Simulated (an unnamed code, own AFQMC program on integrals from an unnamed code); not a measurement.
# The chlorine atom (doublet): AFQMC on the coupled-cluster ladder, def2-TZVPP, part 2 of 2

unnamed code, Gaussian basis, and an in-house AFQMC program on its integrals; all values are calculated; def2-TZVPP, frozen cores. Earlier steps stand in the parts before.

**9. CCSDT(Q) on UHF**

in.yaml reads:

```yaml
crystal:
  periodic: [false, false, false]
  atoms:
    - {symbol: Cl, position_ang: [0.000000, 0.000000, 0.000000]}
basis:
  gaussian: {orbitals: def2-TZVPP}
magnetization: {spin_polarized: true, initial_magnetization: 1}
correlation: {method: ccsdt_q, electrons: outside_noble_gas}
```

Run with:

```sh
$ dft run in.yaml --threads 1 --pin off --events-out ev --progress --plain --max-ram 24576MiB --backend cuda --devices 0, --max-vram 18GiB
```

Log:

```text
Functional definition: HF
  name "HF"
  cite "Fock, Z. Phys. 61, 126 (1930) doi:10.1007/BF01340294"
  parent pbe
  exchange = exact_x
  correlation = 0
390 factors; integrals over basis functions are off by at most 4.7e-8 eV
mean field evaluation 1: about -12502.7790 eV, gradient 6.0e0 eV
mean field evaluation 2: about -12502.7816 eV, gradient 6.0e0 eV
mean field evaluation 4: about -12502.9978 eV, gradient 5.8e-1 eV
mean field evaluation 8: about -12503.0021 eV, gradient 4.9e-3 eV
mean field evaluation 16: about -12502.9992 eV, gradient 6.3e-1 eV
mean field evaluation 32: about -12503.0021 eV, gradient 3.1e-3 eV
mean field evaluation 64: about -12503.0021 eV, gradient 4.8e-3 eV
mean field -12503.00210187 eV, -459.4768524044 hartree, gradient 5.8e-6 eV, S^2 0.759734; 4 other end points of the search recorded, 0 dependent functions left out
5 core orbitals not correlated: weight in the atoms' cores, before any rotation towards them, 1.000 or more for the frozen orbitals, at most 0.000 for the correlated occupied ones
reference -12503.00210187 eV, -459.4768524044 hartree; 4, 3 occupied and 33, 34 virtual orbitals, 390 factors
second order -4.31169888 eV of doubles, -0.00000000 eV of singles
cycle   1  -4.80489841 eV  change   -4.9e-1 eV  update   4.9e-2
cycle   2  -5.13772771 eV  change   -3.3e-1 eV  update   1.9e-2
cycle   3  -5.12943994 eV  change    8.3e-3 eV  update   4.3e-3
cycle   4  -5.12895104 eV  change    4.9e-4 eV  update   1.8e-3
cycle   5  -5.12841141 eV  change    5.4e-4 eV  update   3.1e-4
cycle   6  -5.12827931 eV  change    1.3e-4 eV  update   1.1e-4
cycle   7  -5.12852176 eV  change   -2.4e-4 eV  update   3.7e-5
cycle   8  -5.12846889 eV  change    5.3e-5 eV  update   1.0e-5
cycle   9  -5.12846268 eV  change    6.2e-6 eV  update   2.4e-6
cycle  10  -5.12846544 eV  change   -2.8e-6 eV  update   6.9e-7
cycle  11  -5.12846528 eV  change    1.6e-7 eV  update   2.0e-7
perturbative correction -0.00436578 eV, -0.0001604393 hartree
Total energy: -12508.13493292 eV, -459.6654804665 hartree
```

Wall time 6 s (1 × NVIDIA H100 80GB HBM3 with 1 thread of AMD EPYC 7R13 (Zen 3), shared host); peak host memory 1.6 GiB.

From the report: ⟨S²⟩ of the determinant 0.760 (pure doublet: 0.75); correlation -5.1328 eV; T1 0.007; largest double amplitude 0.06.

**10. Phaseless AFQMC, CISD trial on UHF**

It reads the integrals that the CCSD(T) run on this determinant wrote.

Run with:

```sh
$ afqmc ham --method phaseless --trial cisd --walkers 4000 --populations 20 --least-time 60 --time-step 0.005 --steps-per-block 50 --equilibration-blocks 28 --max-blocks 4000 --target-error 0.0001 --factor-cut 1e-05 --start spin_pure --seed 3138 --release-times 0.24,0.5,1,1.5 --release-step 0.02 --release-every 3 --taylor-order 6
```

Log:

```text
orbitals 37  electrons 4 3  factors 239 of 244
reference energy -459.47685240 Eh
CCSD correlation -0.18202876 Eh in 7 cycles, weight of the determinant in the CISD state 0.9296
energy of the start -459.658704 Eh
 block  time / (1/Eh)  mean weight  energy / Eh
     1     0.250  1.0000  -459.658471
     2     0.500  1.0001  -459.660353
     3     0.750  1.0000  -459.662049
     4     1.000  1.0002  -459.663536
     5     1.250  0.9999  -459.664046
     6     1.500  0.9998  -459.664503
     7     1.750  0.9998  -459.664901
     8     2.000  1.0000  -459.664825
     9     2.250  1.0000  -459.665279
    10     2.500  0.9999  -459.665258
    11     2.750  0.9998  -459.665671
    12     3.000  0.9999  -459.665677
    13     3.250  1.0002  -459.665361
    14     3.500  0.9998  -459.665367
    15     3.750  0.9999  -459.665534
    16     4.000  1.0002  -459.665795
    17     4.250  0.9999  -459.666163
    18     4.500  1.0001  -459.666070
    19     4.750  1.0000  -459.666362
    20     5.000  0.9999  -459.665991
    21     5.250  1.0002  -459.666016
    22     5.500  0.9998  -459.665493
    23     5.750  1.0002  -459.665282
    24     6.000  0.9998  -459.665178
    25     6.250  1.0003  -459.664985
    26     6.500  1.0000  -459.665230
    27     6.750  1.0000  -459.665674
    28     7.000  0.9998  -459.665427
    29     7.250  1.0001  -459.665274
    30     7.500  1.0000  -459.664943
    31     7.750  1.0001  -459.665265
    32     8.000  0.9996  -459.665549
    33     8.250  1.0001  -459.665300
    34     8.500  0.9999  -459.666076
    35     8.750  0.9999  -459.665803
    36     9.000  1.0002  -459.665516
    37     9.250  0.9998  -459.665063
    38     9.500  1.0001  -459.665725
    39     9.750  0.9998  -459.665387
    40    10.000  0.9998  -459.665464
    41    10.250  0.9997  -459.665246
    42    10.500  0.9999  -459.665253
    43    10.750  1.0001  -459.665378
    44    11.000  1.0002  -459.665562
    45    11.250  0.9995  -459.664997
    46    11.500  1.0000  -459.665029
    47    11.750  0.9997  -459.665146
    48    12.000  1.0001  -459.665380
    49    12.250  1.0001  -459.665326
    50    12.500  0.9998  -459.665178
    51    12.750  1.0002  -459.664941
    52    13.000  1.0003  -459.665324
    53    13.250  0.9999  -459.664696
    54    13.500  0.9999  -459.664977
    55    13.750  0.9997  -459.665319
    56    14.000  0.9994  -459.664914
    57    14.250  1.0001  -459.664937
    58    14.500  1.0001  -459.665035
    59    14.750  0.9997  -459.665099
    60    15.000  1.0001  -459.665555
    61    15.250  0.9996  -459.665325
    62    15.500  0.9994  -459.665308
    63    15.750  0.9998  -459.665713
    64    16.000  0.9997  -459.665965
    65    16.250  0.9999  -459.665438
    66    16.500  0.9997  -459.665084
    67    16.750  1.0004  -459.665312
    68    17.000  0.9998  -459.664952
    69    17.250  0.9997  -459.665272
    70    17.500  1.0001  -459.665290
    71    17.750  0.9999  -459.665122
    72    18.000  0.9999  -459.665262
    73    18.250  0.9999  -459.665121
    74    18.500  0.9999  -459.665215
    75    18.750  1.0001  -459.665215
    76    19.000  1.0003  -459.665494
    77    19.250  0.9997  -459.664973
    78    19.500  0.9999  -459.665251
error from the spread of 20 populations
released: time / (1/Eh)  energy / Eh  error  mean overlap
  0.24  -459.665416  0.000050  0.9990
  0.50  -459.665348  0.000076  0.9985
  1.00  -459.665413  0.000049  0.9992
  1.50  -459.665434  0.000054  0.9969
energy -459.665279 +/- 0.000059 Eh
```

Energy -12508.1295 ± 0.0016 eV. Caveats: constraint bias not in the error.

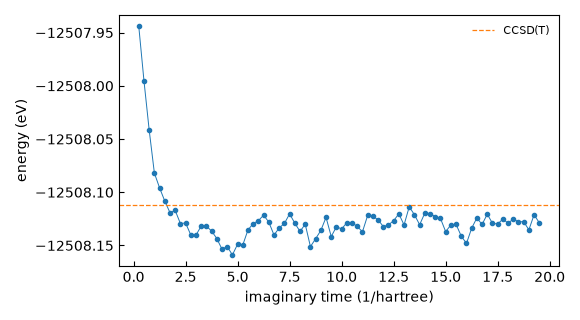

Block energies along the walk.

**11. Phaseless AFQMC, single-determinant trial on UHF**

It reads the integrals that the CCSD(T) run on this determinant wrote.

Run with:

```sh
$ afqmc ham --method phaseless --trial hf --walkers 4000 --populations 20 --least-time 40 --time-step 0.005 --steps-per-block 20 --equilibration-blocks 112 --max-blocks 4000 --target-error 0.00048 --factor-cut 1e-05 --start spin_pure --seed 8025 --taylor-order 6
```

Log:

```text
orbitals 37  electrons 4 3  factors 239 of 244
reference energy -459.47685240 Eh
CCSD correlation -0.18202876 Eh in 7 cycles, weight of the determinant in the CISD state 0.9296
energy of the start -459.477007 Eh
 block  time / (1/Eh)  mean weight  energy / Eh
     1     0.100  1.0010  -459.523252
     2     0.200  1.0011  -459.555917
     3     0.300  1.0011  -459.578266
     4     0.400  1.0011  -459.597384
     5     0.500  1.0010  -459.611936
     6     0.600  1.0006  -459.623048
     7     0.700  1.0009  -459.633215
     8     0.800  1.0005  -459.639272
     9     0.900  1.0003  -459.644632
    10     1.000  1.0003  -459.649414
    13     1.300  1.0003  -459.654274
    19     1.900  0.9998  -459.663766
    25     2.500  1.0005  -459.660929
    31     3.100  1.0000  -459.661468
    37     3.700  1.0000  -459.669359
    43     4.300  0.9998  -459.669909
    49     4.900  0.9999  -459.667563
    55     5.500  1.0002  -459.669890
    61     6.100  1.0000  -459.666283
    67     6.700  0.9999  -459.662565
    73     7.300  1.0000  -459.666785
    79     7.900  1.0001  -459.666121
    85     8.500  0.9999  -459.663817
    91     9.100  1.0005  -459.662437
    97     9.700  1.0001  -459.667697
   103    10.300  1.0004  -459.666572
   109    10.900  0.9997  -459.666149
   115    11.500  0.9998  -459.664345
   121    12.100  0.9998  -459.662844
   127    12.700  1.0000  -459.662985
   133    13.300  1.0002  -459.663091
   139    13.900  1.0002  -459.660271
   145    14.500  1.0001  -459.661157
   151    15.100  1.0004  -459.664206
   157    15.700  1.0001  -459.659717
   163    16.300  1.0001  -459.664674
   169    16.900  0.9998  -459.663663
   175    17.500  1.0002  -459.657554
   181    18.100  0.9995  -459.659471
   187    18.700  1.0002  -459.659943
   193    19.300  1.0001  -459.664854
   199    19.900  1.0001  -459.659317
   205    20.500  0.9999  -459.659041
   211    21.100  1.0002  -459.659872
   217    21.700  1.0000  -459.658316
   223    22.300  1.0001  -459.660540
   229    22.900  0.9998  -459.662473
   235    23.500  0.9999  -459.661546
   241    24.100  0.9997  -459.657502
   247    24.700  1.0001  -459.659408
   253    25.300  1.0003  -459.661430
   259    25.900  0.9999  -459.663134
   265    26.500  1.0001  -459.661950
error from the spread of 20 populations
energy -459.661321 +/- 0.000485 Eh
```

Hardware: 1 × NVIDIA H100 80GB HBM3 with 2 threads of AMD EPYC 7R13 (Zen 3), shared host.

Energy -12508.0217 ± 0.0132 eV. Caveats: constraint bias not in the error.

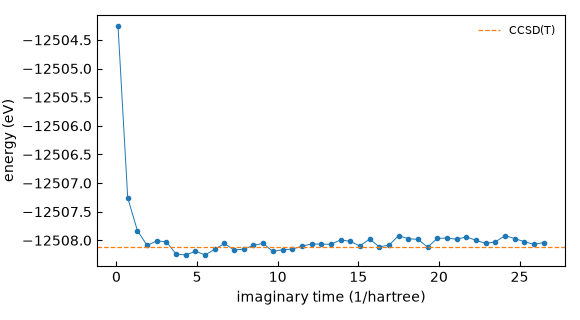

Block energies along the walk.

**12. Free-projection AFQMC, CISD trial on UHF**

It reads the integrals that the CCSD(T) run on this determinant wrote.

Run with:

```sh
$ afqmc ham --method free --trial cisd --walkers 4000 --time-step 0.03 --max-blocks 4000 --target-error 0.00019 --factor-cut 1e-05 --seed 2259 --times 0,0.3,0.6,1.2,1.8,2.4,3.6,4.8,6 --taylor-order 8
```

Log:

```text
orbitals 37  electrons 4 3  factors 239 of 244
reference energy -459.47685240 Eh
CCSD correlation -0.18202876 Eh in 7 cycles, weight of the determinant in the CISD state 0.9296
repeat  energy at the last time / Eh  error
    10  -459.665348  0.000161
    20  -459.665470  0.000108
time / (1/Eh)  energy / Eh  error  mean overlap
  0.00  -459.658866  0.000013  1.0756
  0.30  -459.663486  0.000025  1.0746
  0.60  -459.664674  0.000025  1.0773
  1.20  -459.665287  0.000025  1.0816
  1.80  -459.665459  0.000036  1.0841
  2.40  -459.665480  0.000049  1.0863
  3.60  -459.665556  0.000069  1.0845
  4.80  -459.665381  0.000075  1.0991
  6.00  -459.665449  0.000095  1.1094
energy -459.665449 +/- 0.000095 Eh
```

Energy -12508.1341 ± 0.0026 eV. Caveats: remainder of the start not in the error.

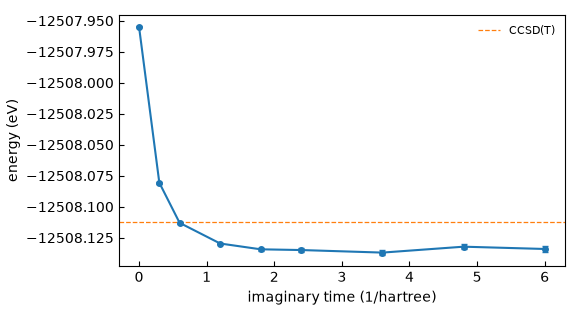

Energy against projection time, with error bars.

**13. All levels side by side**

On the UHF determinant, counted from CCSDT(Q) (a yardstick, not exact):

| level | energy (eV) | from CCSDT(Q) (kJ/mol) | statistical error (kJ/mol) |
| --- | --- | --- | --- |
| HF | -12503.0021 | +495.2 |  |
| MP2 | -12507.3138 | +79.2 |  |
| CCSD | -12507.9554 | +17.3 |  |
| CCSD(T) | -12508.1122 | +2.2 |  |
| CCSDT(Q) | -12508.1349 | 0.0 |  |
| Phaseless AFQMC, CISD trial, step 0.005, 4000 walkers | -12508.1295 | +0.5 | 0.2 |
| Phaseless AFQMC, single-determinant trial, step 0.005, 4000 walkers | -12508.0217 | +10.9 | 1.3 |
| Free-projection AFQMC, CISD trial, step 0.03, 4000 walkers | -12508.1341 | +0.1 | 0.2 |

The functionals' totals stand on their own zeros and serve differences with other points: PBE -12516.107 eV; r2SCAN -12520.420 eV; PBE0 -12517.168 eV; B3LYP -12521.782 eV; wB97M-V -12520.644 eV; B2PLYP -12517.836 eV.

**14. Outcome**

This closing draws on all 2 parts.

```
                                                      quantity               value
                                  CCSD(T) on UHF from CCSDT(Q)         +2.2 kJ/mol
              Phaseless AFQMC, CISD trial on UHF from CCSDT(Q)   +0.5 ± 0.2 kJ/mol
Phaseless AFQMC, single-determinant trial on UHF from CCSDT(Q)  +10.9 ± 1.3 kJ/mol
        Free-projection AFQMC, CISD trial on UHF from CCSDT(Q)   +0.1 ± 0.2 kJ/mol
```

In words: On UHF the phaseless walk with the CISD trial lies +0.5 kJ/mol from CCSDT(Q), 3 times its error bar. A single-determinant trial moves the result by +10.4 kJ/mol. Free projection has no constraint; at the last time it gives +0.1 ± 0.2 kJ/mol, and from a start that isn't spin pure other spins can mix in. Error bars are statistical and leave out the constraint, the time step and what remains of the start.
